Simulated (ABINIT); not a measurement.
**A GW chain in ABINIT: SiC (F-43m)**

Aim: the G0W0 gap of SiC (F-43m) on PBE, step by step.

Method: PBE and many-body steps on it, plane waves, in ABINIT 10.8.3.

**The experiments to reproduce.**

- Gap 2.39 eV: band gap at cryogenic temperature; bulk crystal (literature value) (quoted in “Silicon carbide diodes for neutron detection”, 2020, arxiv:2009.14696).

- Gap 2.4 eV: Tauc optical (indirect) gap of annealed polycrystalline 3C-SiC; UV-VIS spectroscopic ellipsometry, Tauc analysis; film (CVD ultrathin polycrystalline film, annealed, about 5 nm grains) (“On-Demand CMOS-Compatible Fabrication of Ultrathin Self-Aligned SiC Nanowire Arrays”, 2018, pmc:6267454).

Most raw output is cut from this account.

### Step 1. Starting point

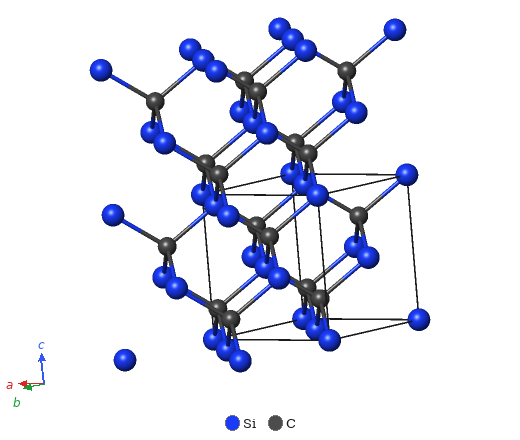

The starting structure, seen from a free direction (silicon blue, carbon dark grey). 1×2×2 cells are drawn. This picture shows the conventional cell, with its axes. Bonds to atoms that aren't drawn are left out. Some periodic images of atoms are drawn too.

The cell and positions come from the Crystallography Open Database and are kept as given unless a step says otherwise.

### Step 2. Ground state

This step: ABINIT 10.8.3; DFT, PBE, plane waves, norm-conserving pseudopotentials.

The ground-state density comes first.

Contents of run.abi:

```
acell 3*1.0 Angstrom
rprim 
  -0.000000000000 2.179000000000 2.179000000000
  2.179000000000 -0.000000000000 2.179000000000
  2.179000000000 2.179000000000 -0.000000000000
ntypat 2
znucl 14 6
natom 2
typat 1 2
xred 
  0.000000000000 0.000000000000 0.000000000000
  0.250000000000 0.250000000000 0.250000000000
pp_dirpath "pseudos"
pseudos "Si.upf, C.upf"
ecut 37
ngkpt 8 8 8
nshiftk 1
shiftk 0 0 0
kptopt 1
chksymbreak 0
nband 9
occopt 1
tolvrs 1e-10
nstep 60
prtwf 0
indata_prefix "in"
outdata_prefix "out"
tmpdata_prefix "tmp"
```

Run with:

```bash
$ OMP_NUM_THREADS=1 mpirun -n 4 abinit run.abi > log
```

The job ended after 4.2 s (4 MPI ranks of Arm Neoverse V1, shared host; peak memory 0.26 GiB; 16 s of CPU time).

This step gave:

| Quantity | Value |
| --- | --- |
| total energy | -279.4551 eV |
| gap | 1.361 eV |
| k of the valence top | 0, 0, 0 |
| k of the conduction bottom | 0.5, 0.5, 0 |
| least direct gap | 4.553 eV |
| pressure | 2.991 GPa |

The gap is indirect, with the least direct gap 3.19 eV higher.

The cutoff was set for levels, not for stress, so the pressure can be off by some GPa.

### Step 3. Bands along the symmetry lines

The cheap functional maps the bands first; the places of the edges decide which points the dearer methods must see.

Contents of run.abi:

```
acell 3*1.0 Angstrom
rprim 
  -0.000000000000 2.179000000000 2.179000000000
  2.179000000000 -0.000000000000 2.179000000000
  2.179000000000 2.179000000000 -0.000000000000
ntypat 2
znucl 14 6
natom 2
typat 1 2
xred 
  0.000000000000 0.000000000000 0.000000000000
  0.250000000000 0.250000000000 0.250000000000
pp_dirpath "pseudos"
pseudos "Si.upf, C.upf"
ecut 37
iscf -2
irdden 1
kptopt 0
nkpt 50
kpt 
  0.00000000 0.00000000 0.00000000
  -0.06250000 -0.06250000 0.00000000
  -0.12500000 -0.12500000 0.00000000
  -0.18750000 -0.18750000 0.00000000
  -0.25000000 -0.25000000 0.00000000
  -0.31250000 -0.31250000 0.00000000
  -0.37500000 -0.37500000 0.00000000
  -0.43750000 -0.43750000 0.00000000
  -0.50000000 -0.50000000 0.00000000
  -0.48437500 -0.48437500 0.03125000
  -0.46875000 -0.46875000 0.06250000
  -0.45312500 -0.45312500 0.09375000
  -0.43750000 -0.43750000 0.12500000
  -0.42187500 -0.42187500 0.15625000
  -0.40625000 -0.40625000 0.18750000
  -0.39062500 -0.39062500 0.21875000
  -0.37500000 -0.37500000 0.25000000
  -0.37500000 0.00000000 0.37500000
  -0.32812500 0.00000000 0.32812500
  -0.28125000 0.00000000 0.28125000
  -0.23437500 0.00000000 0.23437500
  -0.18750000 0.00000000 0.18750000
  -0.14062500 0.00000000 0.14062500
  -0.09375000 0.00000000 0.09375000
  -0.04687500 0.00000000 0.04687500
  0.00000000 0.00000000 0.00000000
  0.00000000 0.00000000 0.06250000
  0.00000000 0.00000000 0.12500000
  0.00000000 0.00000000 0.18750000
  0.00000000 0.00000000 0.25000000
  0.00000000 0.00000000 0.31250000
  0.00000000 0.00000000 0.37500000
  0.00000000 0.00000000 0.43750000
  0.00000000 0.00000000 0.50000000
  -0.06250000 -0.03125000 0.46875000
  -0.12500000 -0.06250000 0.43750000
  -0.18750000 -0.09375000 0.40625000
  -0.25000000 -0.12500000 0.37500000
  -0.31250000 -0.15625000 0.34375000
  -0.37500000 -0.18750000 0.31250000
  -0.43750000 -0.21875000 0.28125000
  -0.50000000 -0.25000000 0.25000000
  -0.50000000 -0.28125000 0.21875000
  -0.50000000 -0.31250000 0.18750000
  -0.50000000 -0.34375000 0.15625000
  -0.50000000 -0.37500000 0.12500000
  -0.50000000 -0.40625000 0.09375000
  -0.50000000 -0.43750000 0.06250000
  -0.50000000 -0.46875000 0.03125000
  -0.50000000 -0.50000000 0.00000000
istwfk *1
nband 14
nbdbuf 5
tolwfr 1e-07
nstep 50
prtwf 0
prtvol 0
indata_prefix "in"
outdata_prefix "out"
tmpdata_prefix "tmp"
```

Wall time 4 s (4 MPI ranks); peak memory 0.24 GiB.

Numbers from this step:

- gap: 1.361 eV
- k of the valence top: 0, 0, 0
- k of the conduction bottom: -0.5, -0.5, 0
- least direct gap: 4.553 eV

The gap is 1.361 eV, as in the run before at this level.

Electronic bands along the path, in eV, zero at the top of the highest filled band; v1 is the highest filled band, c1 the lowest empty one:

| point | v4 | v3 | v2 | v1 | c1 | c2 | c3 | c4 |
| --- | --- | --- | --- | --- | --- | --- | --- | --- |
| Γ | -15.41 | 0.00 | 0.00 | 0.00 | 6.22 | 7.31 | 7.31 | 7.31 |
| X | -10.39 | -7.80 | -3.19 | -3.19 | 1.36 | 4.33 | 14.00 | 14.00 |
| U | -10.39 | -7.28 | -5.55 | -2.60 | 3.11 | 7.78 | 11.84 | 12.45 |
| jump to K | -10.39 | -7.28 | -5.55 | -2.60 | 3.11 | 7.78 | 11.84 | 12.45 |
| Γ | -15.41 | 0.00 | 0.00 | 0.00 | 6.22 | 7.31 | 7.31 | 7.31 |
| L | -11.84 | -8.54 | -1.05 | -1.05 | 5.43 | 7.23 | 7.23 | 10.05 |
| W | -10.16 | -7.03 | -4.99 | -4.69 | 5.21 | 9.44 | 9.45 | 9.79 |
| X | -10.39 | -7.80 | -3.19 | -3.19 | 1.36 | 4.33 | 14.00 | 14.00 |

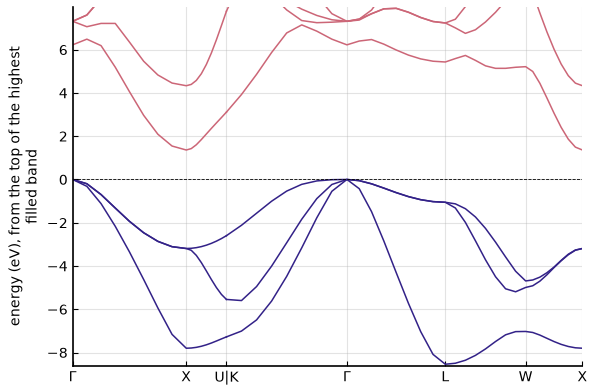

Electronic bands along the path; lines of filled and empty bands in two colours.

### Step 4. Empty states on the mesh, 6×6×6 mesh, 537 bands

The sums over transitions need many empty states on a uniform mesh; this step solves for them.

Contents of run.abi:

```
acell 3*1.0 Angstrom
rprim 
  -0.000000000000 2.179000000000 2.179000000000
  2.179000000000 -0.000000000000 2.179000000000
  2.179000000000 2.179000000000 -0.000000000000
ntypat 2
znucl 14 6
natom 2
typat 1 2
xred 
  0.000000000000 0.000000000000 0.000000000000
  0.250000000000 0.250000000000 0.250000000000
pp_dirpath "pseudos"
pseudos "Si.upf, C.upf"
ecut 37
ngkpt 6 6 6
nshiftk 1
shiftk 0 0 0
kptopt 1
chksymbreak 0
irdden 1
istwfk *1
nband 537
prtvol 0
optdriver 6
gwr_task "HDIAGO"
paral_kgb 0
occopt 1
indata_prefix "in"
outdata_prefix "out"
tmpdata_prefix "tmp"
```

Elapsed: 17 s, on 4 MPI ranks; peak memory 0.77 GiB; 69 s of CPU time.

This step gave:

```
gap                                                           : 1.361 eV
k of the valence top                                          : 0, 0, 0
k of the conduction bottom                                    : 0.5, 0.5, 0
least direct gap                                              : 4.553 eV
k points computed                                             : 16
lowest point of the top converged band, above the valence top : 453.3667 eV
```

On this mesh the gap is 1.361 eV.

### Step 5. Screening, 6×6×6 mesh, 529 bands, screening to 598.7 eV

The RPA dielectric matrix is built and inverted for each q.

This step: RPA screening on PBE, plane waves, norm-conserving pseudopotentials.

run.abi: that of step 4 with these lines changed.

```diff
@@ -20,10 +20,11 @@
 chksymbreak 0
-irdden 1
 istwfk *1
-nband 537
-prtvol 0
-optdriver 6
-gwr_task "HDIAGO"
-paral_kgb 0
 occopt 1
+irdwfk 1
+optdriver 3
+nband 529
+ecuteps 22
+inclvkb 2
+awtr 1
+symchi 1
 indata_prefix "in"
```

Wall time 20 min (4 MPI ranks); peak memory 4 GiB; 81 min of CPU time.

Numbers from this step:

```
ε∞ with local fields, on this mesh, along the program's q direction : 7.082
the same without local fields                                       : 7.744
plasma frequency                                                    : 23.09 eV
plane waves in the screening matrix                                 : 701
```

Local fields lower ε∞ by 9 %.

### Step 6. Self-energy, 6×6×6 mesh, 529 bands, screening to 598.7 eV

The self-energy is evaluated for the states that the input lists, and the levels follow from it, in one-shot runs by the linearised quasiparticle equation.

This step: G0W0 on PBE, plane waves, norm-conserving pseudopotentials.

run.abi: that of step 5 with these lines changed.

```diff
@@ -23,8 +23,19 @@
 irdwfk 1
-optdriver 3
+optdriver 4
 nband 529
+gwcalctyp 0
+ecutsigx 37
+symsigma 1
+nkptgw 3
+kptgw 
+  0.0000000000 0.0000000000 0.0000000000
+  0.5000000000 0.5000000000 0.0000000000
+  0.5000000000 0.0000000000 0.0000000000
+bdgw 
+  2 8
+  3 6
+  3 7
 ecuteps 22
-inclvkb 2
-awtr 1
-symchi 1
+irdscr 1
+ppmodel 1
 indata_prefix "in"
```

Elapsed: 19 min, on 4 MPI ranks; peak memory 5 GiB; 78 min of CPU time.

This step gave:

```
G0W0 gap on the points computed              : 2.182 eV
starting gap on the mesh                     : 1.361 eV
k of the valence top                         : 0, 0, 0
k of the conduction bottom                   : 0.5, 0.5, 0
Z at the valence top                         : 0.791
Z at the conduction bottom                   : 0.82
least direct G0W0 gap on the computed points : 5.638 eV
```

The gap on the mesh goes from 1.36 eV to 2.18 eV, a correction of +0.82 eV.

Limits: finite bands, cutoff and mesh. v1 is the top filled band, c1 the lowest empty one. Levels before and after the correction, in eV, zero at the valence-band top of each column:

|  | conduction bottom | valence top |
| --- | --- | --- |
| Kohn-Sham | 1.36 | 0.00 |
| G0W0 | 2.18 | 0.00 |

|  | level | energy (eV) |
| --- | --- | --- |
| Kohn-Sham | Γ v3-v1 | 0.000 |
| Kohn-Sham | Γ c1 | 6.223 |
| Kohn-Sham | Γ c2-c4 | 7.311 |
| Kohn-Sham | (0.5 0.5 0) v2-v1 | -3.192 |
| Kohn-Sham | (0.5 0.5 0) c1 | 1.361 |
| Kohn-Sham | (0.5 0.5 0) c2 | 4.333 |
| G0W0 | Γ v3-v1 | 0.000 |
| G0W0 | Γ c1 | 7.145 |
| G0W0 | Γ c2-c4 | 8.286 |
| G0W0 | (0.5 0.5 0) v2-v1 | -3.456 |
| G0W0 | (0.5 0.5 0) c1 | 2.182 |
| G0W0 | (0.5 0.5 0) c2 | 5.320 |

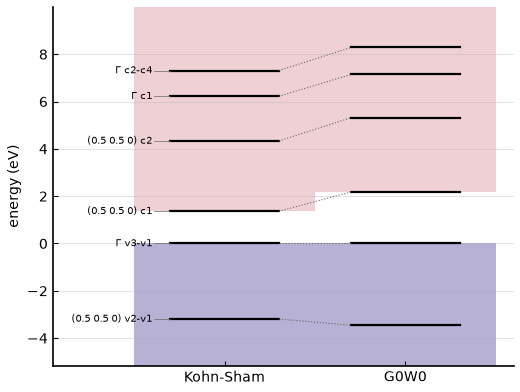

Levels before and after the correction. Shaded: valence and conduction bands.

### Step 7. Where the time went

Times are wall times on 4 MPI ranks of Arm Neoverse V1, shared host, good to a factor of about two.

| step | time | share | memory (GiB) |
| --- | --- | --- | --- |
| ground state | 4.2 s | 0 % | 0.26 |
| bands along the symmetry lines | 4 s | 0 % | 0.24 |
| empty states on the mesh | 17 s | 1 % | 0.77 |
| screening | 20 min | 50 % | 4.0 |
| self-energy | 19 min | 48 % | 5.0 |

### Step 8. Outcome

```yaml
pbe_gap: 1.36 eV, indirect
g0w0_gap_on_the_mesh: 2.18 eV
gw_settings: 6×6×6 mesh, 529 bands, screening to 598.7 eV, Godby-Needs plasmon pole
known_limits: not at the basis limit
```

In words: G0W0 moves the gap on the mesh from 1.36 eV to 2.18 eV (+0.82 eV), with Z of 0.79 and 0.82 at the edges. Local fields lower the RPA ε∞ on this mesh from 7.74 to 7.08. Only 3 of the mesh's irreducible points were corrected, so a valley elsewhere could overtake. Against experiment, by G0W0@PBE: the gap of 2.18 eV lies −0.21 eV from the measured 2.39 eV (kind not stated, quoted 2020); the gap of 2.18 eV lies −0.22 eV from the measured 2.4 eV (indirect, 2018). The calculation has static nuclei and no excitons; a measured gap holds zero-point and thermal motion, which mostly lowers it. Bands and cutoff are finite, so the gap is not at the basis limit. The miss can reach some tenths of an eV and take either sign; the mesh is an error of its own. In the G0W0 run levels were corrected at 3 k points alone, so a gap called «on the mesh» is the least over those, and an edge elsewhere would be missed.

[Paths, hosts, dates, memory and timing lines, banners, echoed tables and standing remarks are left out of the program output.]

[Logs are printed without paths, hosts, clocks, repeated set-up lines and the standing remarks that a program may print on its own settings, such as how far it seeks lower states.]

[Runs of the session that timed out or met a known fault of the program may be left out.]

[Hosts, paths, dates, database ids (printed as entryN), source tags and the programs' standing remarks are cut or masked in the printed files.]

[G0W0 gaps are taken among the corrected bands and points alone; a level outside them can change the order at an edge.]

[Where the unnamed code stands beside ABINIT at settings called matched, ABINIT's density can come from a denser mesh and the files from another edition; pairs whose starting gaps differed by over 0.03 eV were left out, so agreement reads better than it is.]
